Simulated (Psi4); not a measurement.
# HF/heavy-aug-cc-pVDZ (ZORA, density fitting) run of N2O (nitrous oxide)

What is the energy difference between two shapes of N2O (nitrous oxide) at HF/heavy-aug-cc-pVDZ (ZORA, density fitting)? 

The results are computed with Psi4 1.11.

**Measured values to compare with.**

NIST CCCBDB quotes, for the gas: dipole moment 0.17 D.

The results are compared with them further down.

## (1) The system as given

N2O: 3 atoms, total charge 0, spin state singlet. SMILES: `N#[N+][O-]`. Geometry: relaxed at PBE0-D4/def2-TZVP.

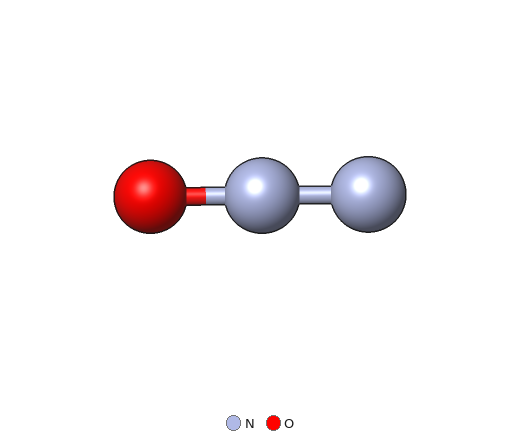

Viewed from a chosen angle; nitrogen light blue, oxygen red.

## (2) Energy and one-electron properties at HF/heavy-aug-cc-pVDZ (ZORA, density fitting)

Contents of job.dat:

```
memory 1600 MB

molecule molecule1 {
  N     -0.96697286     1.89218277    -0.31728502
  N     -0.01587370     0.03118048    -0.00529123
  O      0.98284656    -1.92336325     0.32257625
  units bohr
}

set {
  basis heavy-aug-cc-pVDZ
  relativistic zora
}

energy_value, wavefunction = energy('hf', return_wfn=True)
oeprop(wavefunction, 'ESP_AT_NUCLEI', 'MULTIPOLE(3)', 'QUADRUPOLE')
```

Launch:

```console
$ psi4 -n 1 job.dat job.out
```

job.out:

```text
[...]
  Running in c1 symmetry.
[...]
  Nuclear repulsion =   61.347861697462967
[...]
  Multiplicity = 1
[...]
  Nalpha       = 11
  Nbeta        = 11
[...]
    Number of basis functions: 69
[...]
   @DF-RHF iter   1:  -183.80436346422795   -5.38228e-01   6.37874e-03 ADIIS/DIIS
[...]
   @DF-RHF iter   8:  -183.87934041490564   -5.53816e-08   4.87815e-07 DIIS
[...]
    Orbital Energies [Eh]
    ---------------------
    Doubly Occupied:
       1A    -20.701618     2A    -15.874743     3A    -15.726156
       4A     -1.631081     5A     -1.438301     6A     -0.836928
       7A     -0.769391     8A     -0.769391     9A     -0.698476
      10A     -0.492873    11A     -0.492873
[...]
  @DF-RHF Final Energy:  -183.87934041490564
   => Energetics <=
    Nuclear Repulsion Energy =             61.3478616974629674
    One-Electron Energy =                -371.5907515979614573
    Two-Electron Energy =                 126.3635494855928414
    Total Energy =                       -183.8793404149056414
[...]
 Multipole Moments:
 ------------------------------------------------------------------------------------
     Multipole            Electronic (a.u.)      Nuclear  (a.u.)        Total (a.u.)
 ------------------------------------------------------------------------------------
 L = 1.  Multiply by 2.5417464519 to convert [e a0] to [Debye]
 Dipole X            :          0.0000340           -0.0000005            0.0000336
 Dipole Y            :          0.0000417           -0.0000006            0.0000412
 Dipole Z            :          0.2380899           -0.0089621            0.2291278
 Magnitude           :                                                    0.2291278
 L = 2.  Multiply by 1.3450342976 to convert [e a0^2] to [Debye ang]
 Quadrupole XX       :        -11.4928806            0.0000001          -11.4928804
 Quadrupole XY       :         -0.0000002            0.0000002           -0.0000000
[...]
```

Run time: 11 s. Hardware: 1 thread of Intel Xeon Platinum 8259CL at 2.50GHz (Skylake/Cascade Lake), shared host; peak memory 0.27 GiB.

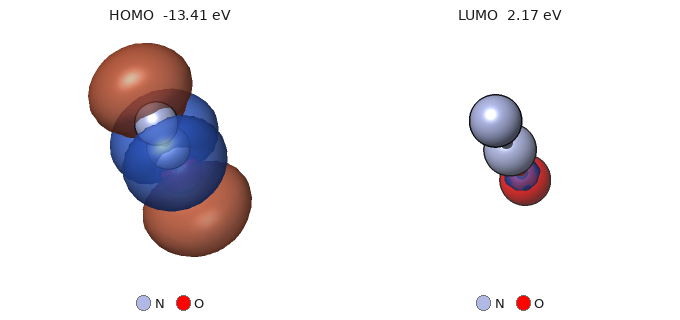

Frontier orbitals of this run, surfaces at ±0.2 Å^-3/2.

## (3) The distorted shape

Contents of n2o.in:

```
memory 1.6 GB

molecule geom {
  0 1
  N     -0.499515     0.985734    -0.142002
  N      0.011597     0.042489     0.011139
  O      0.516454    -1.040711     0.151309
  units angstrom
}

set {
  reference rhf
  relativistic zora
}

result, w = energy('scf/heavy-aug-cc-pVDZ', return_wfn=True)
oeprop(w, 'ESP_AT_NUCLEI', 'MULTIPOLE(3)', 'QUADRUPOLE')
print_variables()
```

Launch:

```console
$ psi4 n2o.in n2o.out -n 1
```

n2o.out:

```text
[...]
  Running in cs symmetry.
[...]
  Nuclear repulsion =   61.519536373415136
[...]
  Multiplicity = 1
[...]
  Nalpha       = 11
  Nbeta        = 11
[...]
    Number of basis functions: 69
[...]
   @DF-RHF iter   1:  -183.80480204190889   -5.28915e-01   8.34770e-03 DIIS/ADIIS
[...]
   @DF-RHF iter   8:  -183.87983861077581   -4.93760e-08   5.55414e-07 DIIS
[...]
    Orbital Energies [Eh]
    ---------------------
    Doubly Occupied:
       1Ap   -20.690077     2Ap   -15.866703     3Ap   -15.728393
       4Ap    -1.620251     5Ap    -1.448875     6Ap    -0.825960
       7Ap    -0.768547     1App   -0.768507     8Ap    -0.702693
       2App   -0.498085     9Ap    -0.498018
[...]
  @DF-RHF Final Energy:  -183.87983861077581
   => Energetics <=
    Nuclear Repulsion Energy =             61.5195363734151357
    One-Electron Energy =                -371.9665277263374037
    Two-Electron Energy =                 126.5671527421464759
    Total Energy =                       -183.8798386107758063
[...]
 Multipole Moments:
 ------------------------------------------------------------------------------------
     Multipole            Electronic (a.u.)      Nuclear  (a.u.)        Total (a.u.)
 ------------------------------------------------------------------------------------
 L = 1.  Multiply by 2.5417464519 to convert [e a0] to [Debye]
 Dipole X            :         -0.1574176            0.0040521           -0.1533656
 Dipole Y            :          0.3564407           -0.0080565            0.3483842
 Dipole Z            :          0.0000000            0.0000000            0.0000000
 Magnitude           :                                                    0.3806475
 L = 2.  Multiply by 1.3450342976 to convert [e a0^2] to [Debye ang]
 Quadrupole XX       :        -26.7117958           14.6759452          -12.0358506
 Quadrupole XY       :         29.6306312          -28.4643875            1.1662436
[...]
```

Wall time 12 s (1 thread of Intel Xeon Platinum 8259CL at 2.50GHz (Skylake/Cascade Lake), shared host); peak memory 0.29 GiB.

## (4) Results

At HF/heavy-aug-cc-pVDZ (ZORA, density fitting):

| quantity | value |
| --- | --- |
| first shape: total energy | -183.87934 Eh |
| first shape: dipole moment | 0.58 D |
| first shape: HOMO energy | -13.41 eV |
| first shape: LUMO energy | 2.17 eV |
| first shape: HOMO–LUMO gap | 15.58 eV |
| distorted shape: total energy | -183.87984 Eh |
| distorted shape: dipole moment | 0.97 D |
| distorted shape: HOMO energy | -13.55 eV |
| distorted shape: LUMO energy | 2.18 eV |
| distorted shape: HOMO–LUMO gap | 15.73 eV |
| energy change with the atoms displaced | -0.014 eV |

In words: With the atoms displaced the energy falls by 0.01 eV (1.3 kJ/mol). The first shape isn't relaxed at this level, so the change isn't measured from a minimum. The measured dipole moment is 0.17 D (NIST CCCBDB); the computed value is 0.41 D (243 %) too high.
